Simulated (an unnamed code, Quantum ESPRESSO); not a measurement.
# BN (F-43m): phonons by linear response, part 2 of 2

Aim: the phonon dispersion of BN (F-43m), checked by a second program.

Quantum ESPRESSO 7.5; DFT PBE, scalar-relativistic, plane waves, GBRV ultrasoft pseudopotentials.

So far. Step 9 (Zone-centre analysis): The rule also moves an optical mode by 0.4 cm⁻¹. Step 12 (The LO-TO splitting (1 0 0)): The field moves one mode, from 1027 to 1264 cm⁻¹; the others stay. The relaxed cell has a = 3.623 Å (conventional setting).

**14. A changed mass (continued)**

Matdyn.x, sum rule simple. The phonon branches at the labelled points (cm⁻¹):

```tsv
point	branch 1	branch 2	branch 3	branch 4	branch 5	branch 6
Γ	0	0	0	870	870	1071
X	535	535	806	815	815	999
U	518	609	726	808	865	984
jump to K	518	609	726	808	865	984
Γ	0	0	0	870	870	1071
L	397	397	756	832	832	1004
W	556	652	681	826	863	968
X	535	535	806	815	815	999
```

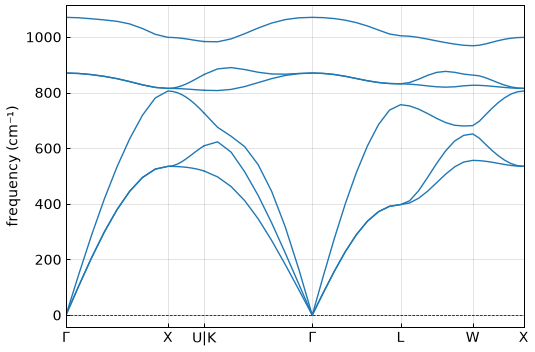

Phonon branches along the path.

The top of the path falls from 1264 to 1071 cm⁻¹, a ratio of 0.85; a mode of that atom alone would give 0.71.

**15. Cross-check with the unnamed code**

The same cell goes through another code, with its own cutoff. The potentials differ. Its k mesh is centred on Γ.

This step: DFT PBE, scalar-relativistic, plane waves, PseudoDojo norm-conserving pseudopotentials (unnamed code).

input.yaml reads:

```yaml
crystal:
  lattice:
    - [-1.8117354644, 0.0, 1.8117354644]
    - [0.0, 1.8117354644, 1.8117354644]
    - [-1.8117354644, 1.8117354644, 0.0]
  atoms:
    - { symbol: B, position: [0.0, 0.0, 0.0] }
    - { symbol: "N", position: [0.75, 0.75, 0.75] }
kpoints:
  mp_grid: { grid: [12, 12, 12] }
hamiltonian:
  xc: pbe
  pseudopotentials: { kind: nc, accuracy: standard }
scf:
  occupations: { method: fixed }
output:
  eigenvalues: true
phonons:
  method: dfpt
  dielectric: true
  rigid_motions: translations
  qmesh: [4, 4, 4]
  temperatures: { t_max: 1000, t_step: 50 }
  qpath:
    path:
      - [[0.0, 0.0, 0.0], [0.0, 0.5, 0.5], [0.0, 0.625, 0.375]]
      - [[-0.375, 0.375, 0.0], [0.0, 0.0, 0.0], [0.0, 0.5, 0.0], [-0.25, 0.5, 0.25], [0.0, 0.5, 0.5]]
    npoints: 12
```

The run is started by

```
dft run input.yaml --threads 4 --pin off --max-ram 8192MiB --backend cpu --events-out ev --progress --plain --runs-dir out
```

The job ended after 70 s (4 threads of Arm Neoverse V2, shared host; peak memory 1.6 GiB; 4.6 min of CPU time).

Numbers from this step:

```
gap on the k-mesh                                                  : 4.525 eV
sum-rule residual before enforcement                               : 1.95e-4 eV/Å²
miss of the charge sum rule                                        : 1.64e-6 e
mean frequency                                                     : 840.1 cm⁻¹
Debye temperature (second moment)                                  : 1617 K
logarithmic mean frequency                                         : 801.6 cm⁻¹
highest optical zone-centre mode (no LO-TO term)                   : 1029 cm⁻¹
lowest optical zone-centre mode                                    : 1029 cm⁻¹
mean high-frequency dielectric constant                            : 4.550
largest Born charge in size (third of the trace)                   : 1.910 e
mean static dielectric constant                                    : 6.886
highest mode moved by the LO-TO term                               : 1266 cm⁻¹
lowest mode on the q mesh (acoustic ones at the zone centre apart) : 350.4 cm⁻¹
zero-point energy per atom                                         : 156.2 meV
```

Transverse modes. Infrared lines, with heights relative to the strongest:

```tsv
position (cm⁻¹)	label	IR intensity ((D/Å)²/amu), degenerate modes summed, relative
1029	T2	100
```

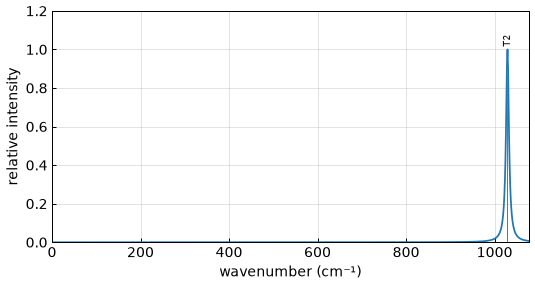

The infrared spectrum, broadened with Lorentzians of width 8 cm⁻¹; bars mark the lines.

**16. Side by side: QE GBRV and the unnamed code, PseudoDojo**

Numbers from this step:

```
root-mean-square difference             : 1.7 cm⁻¹
largest difference                      : 3.26 cm⁻¹
root-mean-square difference on the path : 2.1 cm⁻¹
largest difference on the path          : 3.7 cm⁻¹
```

The 12 of 48 modes that differ most. Frequencies side by side:

```tsv
q (reciprocal lattice)	mode	QE GBRV (cm⁻¹)	unnamed code, PseudoDojo (cm⁻¹)
0 0 0	1	26.32	0
0 0 0	2	26.32	0
0 0 0	3	26.32	0
0 0.25 0.25	4	977	979.4
0 0.25 0.25	5	977	979.4
0 0.25 -0.5	4	928.8	931.5
0 0.25 -0.5	5	970.7	973.3
0 0.25 -0.25	4	943.4	945.9
0 -0.5 -0.5	3	885.9	889.1
0 -0.5 -0.5	4	885.9	889.1
0.25 -0.5 -0.25	4	950.2	952.8
0.25 -0.5 -0.25	6	988	990.6
```

The two runs side by side. Further quantities:

```tsv
quantity	QE GBRV	unnamed code, PseudoDojo
mean ε∞	4.606	4.55
largest Born charge in size (e; the first before, the second after the charge sum rule)	1.919	1.91
```

At the solved wavevectors the largest difference (acoustic modes at Γ apart) is 0.3 % of the highest mode.

**17. What came out**

| Item | Value |
| --- | --- |
| space group after relaxation | F-43m |
| volume per atom | 5.95 Å³ |
| gap on the k-mesh | 4.47 eV |
| highest optical zone-centre mode (no LO-TO term) | 1027 cm⁻¹ |
| highest mode moved by the LO-TO term | 1264 cm⁻¹ |
| mean high-frequency dielectric constant | 4.61 |
| largest Born charge in size (third of the trace) | 1.92 e |
| mean static dielectric constant | 6.97 |
| q mesh | 4×4×4 |
| lowest mode on the q mesh (acoustic ones at the zone centre apart) | 350.8 cm⁻¹ |
| zero-point energy per atom | 155.9 meV |
| heat capacity at 300 K | 8.28 J/(mol atoms K) |
| vibrational entropy at 300 K | 3.48 J/(mol atoms K) |
| imaginary modes on the q mesh | none |
| largest difference from the unnamed code, PseudoDojo | 3.26 cm⁻¹ |

BN (F-43m) is dynamically stable on the 4×4×4 mesh; its spectrum reaches 1264 cm⁻¹. At the PBE level the optical modes of BN (F-43m) at the zone centre (no LO-TO term) lie at 1027 cm⁻¹. Along the directions run, the highest mode that the macroscopic field moves lies at 1264 cm⁻¹. Lattice motion raises the mean dielectric constant from 4.606 to 6.970. Before the sum rule the acoustic modes at Γ stand as far as 26 cm⁻¹ from zero, an error of the finite basis and grid. The Lyddane-Sachs-Teller relation holds: (ωLO/ωTO)² is 1.51 and ε₀/ε∞ is 1.51. QE GBRV and the unnamed code, PseudoDojo differ by 1.7 cm⁻¹ in the root mean square and by 3.3 cm⁻¹ at most, 0.3 % of the highest mode compared (acoustic modes at Γ left out; ph.x's values are those before the sum rule); the two use different potentials, and the cell was not relaxed for the second set. These are harmonic frequencies at zero temperature: anharmonic shifts and linewidths and thermal expansion are left out. The structure comes from a database and need not be the phase that is stable at ambient conditions.

Comparison with the measured values:

| quantity | measured | PBE GBRV ultrasoft, Quantum ESPRESSO | PBE PseudoDojo norm-conserving |
| --- | --- | --- | --- |
| lattice constant a (Å) | 3.6152 | 3.623 (+0.2 %) | - |
| Raman mode, TO phonon at Gamma (cm⁻¹) | 1056 | 1027 (-2.7 %) | 1029 (-2.5 %) |

Measured values from arxiv:cond-mat/0702656 (2007) and arxiv:1812.11146 (2018).

**Verdict.** The lattice constant a is off by +0.2 %: good agreement. The Raman mode is off by -2.7 % at PBE GBRV ultrasoft, Quantum ESPRESSO: good agreement. The grades are ours: good and fair within 0.7 and 1.5 % for the lattice constant a and 3 and 7 % for the Raman mode. Zero-point motion and thermal expansion (measured at up to 295 K) are not in the computed lattice constants and Raman mode.

[Host names and launcher messages were left out of these logs when they were recorded.]

[Logs are printed without paths, hosts, clocks, repeated set-up lines and the standing remarks that a program may print on its own settings, such as how far it seeks lower states.]

[Hosts, paths, dates, database ids (printed as entryN), source tags and the programs' standing remarks are cut or masked in the printed files.]
